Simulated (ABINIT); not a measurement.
# The band structure of CaSe

CaSe in the cubic space group Fm3̄m; a = 5.912 Å. The bands below were calculated in ABINIT with the LDA functional (a plane-wave cutoff of 1306 eV). Dots are the computed points. Zero is the top of the valence band.

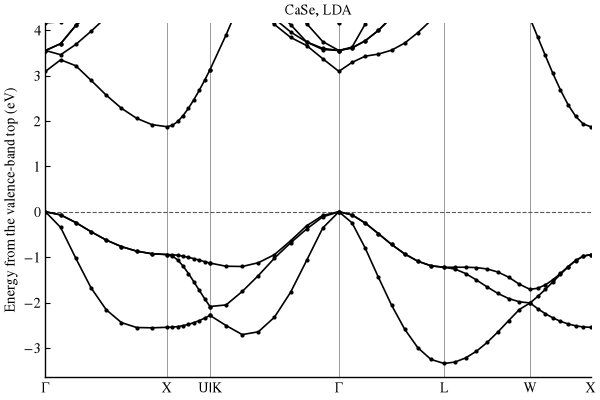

**Where on the path is the highest filled state?** At Γ.

**Where does the lowest empty state lie?** At X.

**Is the gap on this path direct, and how large is it?** Indirect, 1.87 eV; the smallest vertical gap is 2.82 eV.

LDA as a rule gives too small a gap, so the measured one is probably larger. Spin–orbit coupling isn't included.

Measured cost of this study's runs, whether or not they are used above (ABINIT, LDA, CaSe, 2 atoms, cutoff 48 Ha), all on 4 MPI ranks of Arm Neoverse V2, shared host:

| run | k-mesh | wall time |
| --- | --- | --- |
| SCF | 6×6×6 | 17 s |
| bands | – | 30 s |

Each time is that of one step. Some steps read the files of earlier runs, which need not all be listed here.
